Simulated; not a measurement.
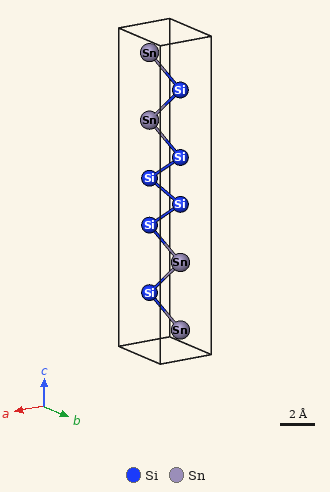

*The structure as given in the input (ball-and-stick view of the cell of the calculation, seen at an oblique angle).*

**Geometry relaxation of Sn₂Si₃ (part 1 of 3)**

System: Sn₂Si₃ (P-3m1, 10 atoms in the cell).
Method: DFT PBE, scalar-relativistic, plane waves, PAW, no spin polarisation.

The structure was made by a generator, so it may or may not be a known phase.

The input
```yaml
crystal:
  lattice:
    - [3.2908729326, 0.0, 0.0]
    - [-1.6454364663, 2.8499795603, 0.0]
    - [0.0, 0.0, 22.4345123295]
  atoms:
    - { symbol: Si, position: [0.3333333333, 0.6666666667, 0.4632411185] }
    - { symbol: Si, position: [0.3333333333, 0.6666666667, 0.6105702271] }
    - { symbol: Si, position: [0.3333333333, 0.6666666667, 0.8226029557] }
    - { symbol: Si, position: [0.6666666667, 0.3333333333, 0.1773970443] }
    - { symbol: Si, position: [0.6666666667, 0.3333333333, 0.3894297729] }
    - { symbol: Si, position: [0.6666666667, 0.3333333333, 0.5367588815] }
    - { symbol: Sn, position: [0.3333333333, 0.6666666667, 0.0686012894] }
    - { symbol: Sn, position: [0.3333333333, 0.6666666667, 0.2808498538] }
    - { symbol: Sn, position: [0.6666666667, 0.3333333333, 0.7191501462] }
    - { symbol: Sn, position: [0.6666666667, 0.3333333333, 0.9313987106] }
basis:
  ecutwfc: 420
kpoints:
  mp_grid: { grid: [12, 12, 2] }
hamiltonian:
  xc: pbe
scf:
  occupations: { method: gaussian, width: 0.1 }
output:
  forces: true
  stress: true
  eigenvalues: true
  write_density: true
  write_potential: true
  elf: true
  volumetric_format: npy
relax:
  adjacent_minimum: "off"
  f_tol: 0.01
  max_steps: 80
  cell: { stress_tol: 0.05 }
```

Run on 1 thread of Arm Neoverse V2, 256 GiB of memory available, shared host.

Launch command:
```bash
dft run input.yaml --threads 1 --pin off --max-ram 2560MiB --backend cpu --events-out ev --progress --plain --runs-dir out
```

Log
```
Engine: dft, aarch64-unknown-linux-gnu
Pseudopotentials: kind: paw
Pseudopotential: Si, paw, valence charge 4, recommended cutoff 420 eV (normal), Si.paw
Pseudopotential: Sn, paw, valence charge 14, recommended cutoff 420 eV (normal), Sn.paw
Functional definition: PBE
  parameter kappa = 0.804
  parameter beta = 0.06672455060314922
  exchange = pbe_x(kappa = kappa, mu = beta*pi^2/3)
  correlation = pbe_c(beta = beta)
Crystal: 10 atoms, lattice volume = 210.412 Å³
Basis set: ecut = 420 eV, 4215 PW (Γ), exchange–correlation on 48×48×300 points (8 copies of the dense FFT grid, shifted against one another)
Bands: 50, of which v1, the nominal top of the filled ones, is band 40 counted from 1 (39 counted from 0)
Symmetry: 12 space group operations
Space group: P-3m1 (ITA 164), of the structure as read, at distance tolerance 5.9e-5 Å
k-points: 38 of 288
Non-local potential: Si, projectors of the file, l = 0: 2, l = 1: 2, l = 2: 2
Non-local potential: Sn, projectors of the file, l = 0: 2, l = 1: 2, l = 2: 2, l = 3: 2
PAW form: soft (Blöchl's): semilocal exchange-correlation on the pseudo side does not see the compensation charge
PAW one-centre angular grid: Si, 110 points (default); XC on 64 Gauss nodes
PAW one-centre angular grid: Sn, 590 points (default); XC on 64 Gauss nodes
Initial density: superposition of atomic densities (neutral atoms: chi_scale 0, normalization atom), corrected by the library's trained network
Initial wavefunctions: pseudopotential atomic-orbital guess
Functional: x = pbe(κ = 0.804, μ = 0.2195149727645171), c = pbe(β = 0.06672455060314922)
SCF iter   1: F=—  HF=-27907.159754 eV  |F-HF|=—  |Δ(HF+E_count)|=         —  Δρ=2.50e-3  dr2=4.91e-1  ethr=1.77e-3  ⟨swp⟩=7.7  Hψ=8161  notcnv=0
preconditioner: auto → Kerker (q_TF=auto, 2.322 Å⁻¹)  [metal: Δε(μ)=0.021 eV  Ē_g=15.260 eV  σ=0.100 eV  W_gap=0.12  n_scr=46 (ndim 8)  ℏωp=22.9 eV  f_vac=0.000  D(μ)=5.15/eV (n_scr^D=14)]
SCF iter   2: F=—  HF=-27907.150251 eV  |F-HF|=—  |Δ(HF+E_count)|=   9.50e-3  Δρ=1.45e-3  dr2=2.20e-1  ethr=6.13e-4  ⟨swp⟩=1.1  Hψ=2208  notcnv=0  defer=1
SCF iter   3: F=—  HF=-27907.146652 eV  |F-HF|=—  |Δ(HF+E_count)|=   3.60e-3  Δρ=8.04e-4  dr2=1.36e-3  ethr=2.76e-4  ⟨swp⟩=1.1  Hψ=1771  notcnv=0  defer=1
SCF iter   4: F=—  HF=-27907.145890 eV  |F-HF|=—  |Δ(HF+E_count)|=   7.61e-4  Δρ=2.84e-4  dr2=2.62e-4  ethr=1.70e-6  ⟨swp⟩=2.0  Hψ=3244  notcnv=0  defer=1
SCF iter   5: F=—  HF=-27907.145845 eV  |F-HF|=—  |Δ(HF+E_count)|=   4.51e-5  Δρ=1.18e-4  dr2=2.02e-4  ethr=3.28e-7  ⟨swp⟩=2.0  Hψ=3266  notcnv=0  defer=1
SCF iter   6: F=—  HF=-27907.145828 eV  |F-HF|=—  |Δ(HF+E_count)|=   1.74e-5  Δρ=1.81e-5  dr2=8.39e-7  ethr=2.53e-7  ⟨swp⟩=1.0  Hψ=1766  notcnv=0  defer=1
SCF iter   7: F=—  HF=-27907.145715 eV  |F-HF|=—  |Δ(HF+E_count)|=   1.13e-4  Δρ=3.88e-6  dr2=1.78e-7  ethr=1.25e-10  ⟨swp⟩=16.1  Hψ=15756  notcnv=0
SCF iter   8: F=-27907.145715 eV  HF=-27907.145715 eV  |F-HF|=4.26e-9  |Δ(HF+E_count)|=   1.66e-9  Δρ=1.24e-6  dr2=5.47e-9  ethr=1.25e-10  ⟨swp⟩=8.1  Hψ=10860  notcnv=0
SCF 1 converged in 8 iterations: F = -27907.145715 eV  dr2 = 5.47e-9
  greatest PAW one-centre occupation: 0.991 electrons in one spin orbital (limit 2), on the Sn atom at site 9 (counted from 0), in its partial waves of l = 2
relax step   1: F+E_penalty+E_count = -27907.14571493 eV  Δ(F+E_penalty+E_count) = +0.000e0 eV  max|allowed force component| = 3.175e-1 eV/Å  Δτ_max = 0.0000 Å  P = -0.178 GPa  Ω = 210.412 Å³  (8 SCF iters, dr2 threshold 1.00e-7 eV, accepted)
Crystal: 10 atoms, lattice volume = 213.693 Å³
Basis set: ecut = 420 eV, 4213 PW (Γ), exchange–correlation on 48×48×300 points (8 copies of the dense FFT grid, shifted against one another)
Initial density: handed on by an earlier stage of this run
Initial wavefunctions: those handed on with the density
iter 1 solved again at ethr=2.35e-4 eV; its pass at ethr=3.10e-3 eV (dr2=1.88e-1 eV) is discarded
SCF iter   1: F=—  HF=-27907.245553 eV  |F-HF|=—  |Δ(HF+E_count)|=         —  Δρ=3.23e-3  dr2=1.89e-1  ethr=2.35e-4  ⟨swp⟩=1.2  Hψ=9815  notcnv=0
preconditioner: auto → Kerker (q_TF=auto, 2.316 Å⁻¹)  [metal: Δε(μ)=0.045 eV  Ē_g=15.176 eV  σ=0.100 eV  W_gap=0.25  n_scr=46 (ndim 8)  ℏωp=22.7 eV  f_vac=0.000  D(μ)=5.32/eV (n_scr^D=14)]
SCF iter   2: F=—  HF=-27907.239661 eV  |F-HF|=—  |Δ(HF+E_count)|=   5.89e-3  Δρ=1.76e-3  dr2=2.26e-2  ethr=2.35e-4  ⟨swp⟩=1.0  Hψ=1900  notcnv=0
SCF iter   3: F=—  HF=-27907.238050 eV  |F-HF|=—  |Δ(HF+E_count)|=   1.61e-3  Δρ=4.33e-4  dr2=1.21e-3  ethr=2.82e-5  ⟨swp⟩=1.1  Hψ=1902  notcnv=0
SCF iter   4: F=—  HF=-27907.237996 eV  |F-HF|=—  |Δ(HF+E_count)|=   5.37e-5  Δρ=6.80e-5  dr2=4.97e-5  ethr=1.51e-6  ⟨swp⟩=1.9  Hψ=2178  notcnv=0
SCF iter   5: F=—  HF=-27907.237910 eV  |F-HF|=—  |Δ(HF+E_count)|=   8.67e-5  Δρ=2.84e-5  dr2=3.39e-6  ethr=6.21e-8  ⟨swp⟩=2.6  Hψ=3291  notcnv=0
SCF iter   6: F=-27907.237909 eV  HF=-27907.237909 eV  |F-HF|=2.57e-7  |Δ(HF+E_count)|=   3.58e-7  Δρ=6.29e-6  dr2=3.17e-7  ethr=1.25e-9  ⟨swp⟩=14.9  Hψ=15494  notcnv=0
the search or the solves at the SCF's close seem to have found levels that the self-consistency loop had missed (the run counts 1). By its estimate they hold under 1e-12 electrons; where the run keeps them, the occupations were computed again with them
SCF 2 converged in 6 iterations: F = -27907.237909 eV  dr2 = 3.17e-7
[... from here on the iterations of each SCF are left out, up to the last one ...]
relax step   2: F+E_penalty+E_count = -27907.23790907 eV  Δ(F+E_penalty+E_count) = -9.219e-2 eV  max|allowed force component| = 2.259e-1 eV/Å  Δτ_max = 0.1002 Å  P = -0.523 GPa  Ω = 213.693 Å³  energy of the carried Pulay correction = -6.548e-4 eV  (6 SCF iters, dr2 threshold 1.00e-6 eV, accepted)
Crystal: 10 atoms, lattice volume = 212.612 Å³
Basis set: ecut = 420 eV, 4201 PW (Γ), exchange–correlation on 48×48×300 points (8 copies of the dense FFT grid, shifted against one another)
preconditioner: auto → Kerker (q_TF=auto, 2.318 Å⁻¹)  [metal: Δε(μ)=0.020 eV  Ē_g=15.169 eV  σ=0.100 eV  W_gap=0.11  n_scr=44 (ndim 8)  ℏωp=22.8 eV  f_vac=0.000  D(μ)=5.50/eV (n_scr^D=20)]
the search or the solves at the SCF's close seem to have found levels that the self-consistency loop had missed (the run counts 3). By its estimate they hold under 1e-12 electrons; where the run keeps them, the occupations were computed again with them
SCF 3 converged in 7 iterations: F = -27907.301427 eV  dr2 = 5.53e-8
relax step   3: F+E_penalty+E_count = -27907.30142713 eV  Δ(F+E_penalty+E_count) = -6.352e-2 eV  max|allowed force component| = 1.201e-1 eV/Å  Δτ_max = 0.0507 Å  P = +0.194 GPa  Ω = 212.612 Å³  energy of the carried Pulay correction = -4.403e-4 eV  (7 SCF iters, dr2 threshold 1.00e-6 eV, accepted)
Crystal: 10 atoms, lattice volume = 214.987 Å³
Basis set: ecut = 420 eV, 4191 PW (Γ), exchange–correlation on 48×48×300 points (8 copies of the dense FFT grid, shifted against one another)
preconditioner: auto → Kerker (q_TF=auto, 2.314 Å⁻¹)  [metal: Δε(μ)=0.014 eV  Ē_g=15.158 eV  σ=0.100 eV  W_gap=0.08  n_scr=56 (ndim 8)  ℏωp=22.7 eV  f_vac=0.000  D(μ)=5.92/eV (n_scr^D=44)]
the search or the solves at the SCF's close seem to have found levels that the self-consistency loop had missed (the run counts 5). By its estimate they hold under 1e-12 electrons; where the run keeps them, the occupations were computed again with them
SCF 4 converged in 6 iterations: F = -27907.489497 eV  dr2 = 4.01e-7
relax step   4: F+E_penalty+E_count = -27907.48949675 eV  Δ(F+E_penalty+E_count) = -1.881e-1 eV  max|allowed force component| = 3.863e-1 eV/Å  Δτ_max = 0.0622 Å  P = -0.027 GPa  Ω = 214.987 Å³  energy of the carried Pulay correction = -9.103e-4 eV  (6 SCF iters, dr2 threshold 1.00e-6 eV, accepted)
Crystal: 10 atoms, lattice volume = 214.559 Å³
Basis set: ecut = 420 eV, 4151 PW (Γ), exchange–correlation on 48×48×300 points (8 copies of the dense FFT grid, shifted against one another)
preconditioner: auto → Kerker (q_TF=auto, 2.315 Å⁻¹)  [metal: Δε(μ)=0.045 eV  Ē_g=15.160 eV  σ=0.100 eV  W_gap=0.25  n_scr=56 (ndim 8)  ℏωp=22.7 eV  f_vac=0.000  D(μ)=5.88/eV (n_scr^D=42)]
the search or the solves at the SCF's close seem to have found levels that the self-consistency loop had missed (the run counts 1). By its estimate they hold under 1e-12 electrons; where the run keeps them, the occupations were computed again with them
SCF 5 converged in 7 iterations: F = -27907.682281 eV  dr2 = 2.64e-7
relax step   5: F+E_penalty+E_count = -27907.68228055 eV  Δ(F+E_penalty+E_count) = -1.928e-1 eV  max|allowed force component| = 5.048e-1 eV/Å  Δτ_max = 0.0440 Å  P = +0.560 GPa  Ω = 214.559 Å³  energy of the carried Pulay correction = -8.259e-4 eV  (7 SCF iters, dr2 threshold 1.00e-6 eV, accepted)
Crystal: 10 atoms, lattice volume = 216.046 Å³
Basis set: ecut = 420 eV, 4179 PW (Γ), exchange–correlation on 48×48×300 points (8 copies of the dense FFT grid, shifted against one another)
preconditioner: auto → Kerker (q_TF=auto, 2.312 Å⁻¹)  [metal: Δε(μ)=0.037 eV  Ē_g=15.167 eV  σ=0.100 eV  W_gap=0.20  n_scr=56 (ndim 8)  ℏωp=22.6 eV  f_vac=0.000  D(μ)=5.48/eV (n_scr^D=42)]
the search or the solves at the SCF's close seem to have found levels that the self-consistency loop had missed (the run counts 1). By its estimate they hold under 1e-12 electrons; where the run keeps them, the occupations were computed again with them
SCF 6 converged in 7 iterations: F = -27907.875936 eV  dr2 = 2.35e-7
relax step   6: F+E_penalty+E_count = -27907.87593637 eV  Δ(F+E_penalty+E_count) = -1.937e-1 eV  max|allowed force component| = 2.549e-1 eV/Å  Δτ_max = 0.1948 Å  P = +0.038 GPa  Ω = 216.046 Å³  energy of the carried Pulay correction = -1.118e-3 eV  (7 SCF iters, dr2 threshold 1.00e-6 eV, accepted)
Crystal: 10 atoms, lattice volume = 216.953 Å³
Basis set: ecut = 420 eV, 4261 PW (Γ), exchange–correlation on 48×48×300 points (8 copies of the dense FFT grid, shifted against one another)
preconditioner: auto → Kerker (q_TF=auto, 2.310 Å⁻¹)  [metal: Δε(μ)=0.031 eV  Ē_g=15.223 eV  σ=0.100 eV  W_gap=0.17  n_scr=54 (ndim 8)  ℏωp=22.5 eV  f_vac=0.000  D(μ)=3.95/eV (n_scr^D=10)]
the search or the solves at the SCF's close seem to have found levels that the self-consistency loop had missed (the run counts 1). By its estimate they hold under 1e-12 electrons; where the run keeps them, the occupations were computed again with them
SCF 7 converged in 7 iterations: F = -27908.176382 eV  dr2 = 2.69e-7
relax step   7: F+E_penalty+E_count = -27908.17638234 eV  Δ(F+E_penalty+E_count) = -3.004e-1 eV  max|allowed force component| = 4.759e-1 eV/Å  Δτ_max = 0.1951 Å  P = +0.518 GPa  Ω = 216.953 Å³  energy of the carried Pulay correction = -1.295e-3 eV  (7 SCF iters, dr2 threshold 1.00e-6 eV, accepted)
Crystal: 10 atoms, lattice volume = 219.814 Å³
Basis set: ecut = 420 eV, 4269 PW (Γ), exchange–correlation on 48×48×300 points (8 copies of the dense FFT grid, shifted against one another)
preconditioner: auto → Kerker (q_TF=auto, 2.305 Å⁻¹)  [metal: Δε(μ)=0.088 eV  Ē_g=15.277 eV  σ=0.100 eV  W_gap=0.43  n_scr=54 (ndim 8)  ℏωp=22.4 eV  f_vac=0.000  D(μ)=1.97/eV (n_scr^D=6)]
the search or the solves at the SCF's close seem to have found levels that the self-consistency loop had missed (the run counts 2). By its estimate they hold under 1e-12 electrons; where the run keeps them, the occupations were computed again with them
SCF 8 converged in 7 iterations: F = -27908.299991 eV  dr2 = 3.70e-7
relax step   8: F+E_penalty+E_count = -27908.29999118 eV  Δ(F+E_penalty+E_count) = -1.236e-1 eV  max|allowed force component| = 5.396e-1 eV/Å  Δτ_max = 0.1956 Å  P = +1.146 GPa  Ω = 219.814 Å³  energy of the carried Pulay correction = -1.850e-3 eV  (7 SCF iters, dr2 threshold 1.00e-6 eV, accepted)
Crystal: 10 atoms, lattice volume = 229.888 Å³
Basis set: ecut = 420 eV, 4535 PW (Γ), exchange–correlation on 48×48×300 points (8 copies of the dense FFT grid, shifted against one another)
preconditioner: auto → Kerker (q_TF=auto, 2.288 Å⁻¹)  [metal: Δε(μ)=0.006 eV  Ē_g=15.149 eV  σ=0.100 eV  W_gap=0.03  n_scr=54 (ndim 8)  ℏωp=21.9 eV  f_vac=0.000  D(μ)=4.44/eV (n_scr^D=10)]
SCF 9 converged in 7 iterations: F = -27908.427900 eV  dr2 = 1.92e-7
relax step   9: F+E_penalty+E_count = -27908.42790044 eV  Δ(F+E_penalty+E_count) = -1.279e-1 eV  max|allowed force component| = 3.983e-1 eV/Å  Δτ_max = 0.1935 Å  P = -1.056 GPa  Ω = 229.888 Å³  energy of the carried Pulay correction = -3.744e-3 eV  (7 SCF iters, dr2 threshold 1.00e-6 eV, accepted)
Crystal: 10 atoms, lattice volume = 231.109 Å³
Basis set: ecut = 420 eV, 4559 PW (Γ), exchange–correlation on 48×48×300 points (8 copies of the dense FFT grid, shifted against one another)
preconditioner: auto → Kerker (q_TF=auto, 2.286 Å⁻¹)  [metal: Δε(μ)=0.012 eV  Ē_g=15.199 eV  σ=0.100 eV  W_gap=0.07  n_scr=54 (ndim 8)  ℏωp=21.8 eV  f_vac=0.000  D(μ)=4.45/eV (n_scr^D=16)]
SCF 10 converged in 7 iterations: F = -27908.476064 eV  dr2 = 3.86e-7
relax step  10: F+E_penalty+E_count = -27908.47606445 eV  Δ(F+E_penalty+E_count) = -4.816e-2 eV  max|allowed force component| = 2.124e-1 eV/Å  Δτ_max = 0.1940 Å  P = +0.489 GPa  Ω = 231.109 Å³  energy of the carried Pulay correction = -3.968e-3 eV  (7 SCF iters, dr2 threshold 1.00e-6 eV, accepted)
Crystal: 10 atoms, lattice volume = 229.925 Å³
Basis set: ecut = 420 eV, 4571 PW (Γ), exchange–correlation on 48×48×300 points (8 copies of the dense FFT grid, shifted against one another)
preconditioner: auto → Kerker (q_TF=auto, 2.288 Å⁻¹)  [metal: Δε(μ)=0.032 eV  Ē_g=15.222 eV  σ=0.100 eV  W_gap=0.18  n_scr=54 (ndim 8)  ℏωp=21.9 eV  f_vac=0.000  D(μ)=3.68/eV (n_scr^D=8)]
SCF 11 converged in 7 iterations: F = -27908.498765 eV  dr2 = 7.91e-8
relax step  11: F+E_penalty+E_count = -27908.49876468 eV  Δ(F+E_penalty+E_count) = -2.270e-2 eV  max|allowed force component| = 7.776e-2 eV/Å  Δτ_max = 0.0868 Å  P = +0.270 GPa  Ω = 229.925 Å³  energy of the carried Pulay correction = -3.751e-3 eV  (7 SCF iters, dr2 threshold 1.00e-6 eV, accepted)
Crystal: 10 atoms, lattice volume = 231.912 Å³
preconditioner: auto → Kerker (q_TF=auto, 2.285 Å⁻¹)  [metal: Δε(μ)=0.033 eV  Ē_g=15.207 eV  σ=0.100 eV  W_gap=0.18  n_scr=54 (ndim 8)  ℏωp=21.8 eV  f_vac=0.000  D(μ)=3.34/eV (n_scr^D=8)]
SCF 12 converged in 6 iterations: F = -27908.501855 eV  dr2 = 7.40e-8
relax step  12: F+E_penalty+E_count = -27908.50185483 eV  Δ(F+E_penalty+E_count) = -3.090e-3 eV  max|allowed force component| = 4.422e-2 eV/Å  Δτ_max = 0.0199 Å  P = -0.045 GPa  Ω = 231.912 Å³  energy of the carried Pulay correction = -4.114e-3 eV  (6 SCF iters, dr2 threshold 4.27e-7 eV, accepted)
Crystal: 10 atoms, lattice volume = 231.979 Å³
preconditioner: auto → Kerker (q_TF=auto, 2.285 Å⁻¹)  [metal: Δε(μ)=0.011 eV  Ē_g=15.201 eV  σ=0.100 eV  W_gap=0.06  n_scr=54 (ndim 8)  ℏωp=21.8 eV  f_vac=0.000  D(μ)=3.32/eV (n_scr^D=8)]
SCF 13 converged in 5 iterations: F = -27908.502626 eV  dr2 = 1.17e-7
relax step  13: F+E_penalty+E_count = -27908.50262560 eV  Δ(F+E_penalty+E_count) = -7.708e-4 eV  max|allowed force component| = 1.910e-2 eV/Å  Δτ_max = 0.0132 Å  P = +0.009 GPa  Ω = 231.979 Å³  energy of the carried Pulay correction = -4.127e-3 eV  (5 SCF iters, dr2 threshold 1.22e-7 eV, accepted)
Crystal: 10 atoms, lattice volume = 232.174 Å³
preconditioner: auto → Kerker (q_TF=auto, 2.284 Å⁻¹)  [metal: Δε(μ)=0.005 eV  Ē_g=15.202 eV  σ=0.100 eV  W_gap=0.03  n_scr=54 (ndim 8)  ℏωp=21.8 eV  f_vac=0.000  D(μ)=3.28/eV (n_scr^D=8)]
SCF 14 converged in 7 iterations: F = -27908.502754 eV  dr2 = 2.91e-9
```

Timing: the PBE cell relaxation behind this (10 atoms in its input) took 8.1 min of wall time on one thread of Arm Neoverse V2. The machine was shared, and the program was a development build.
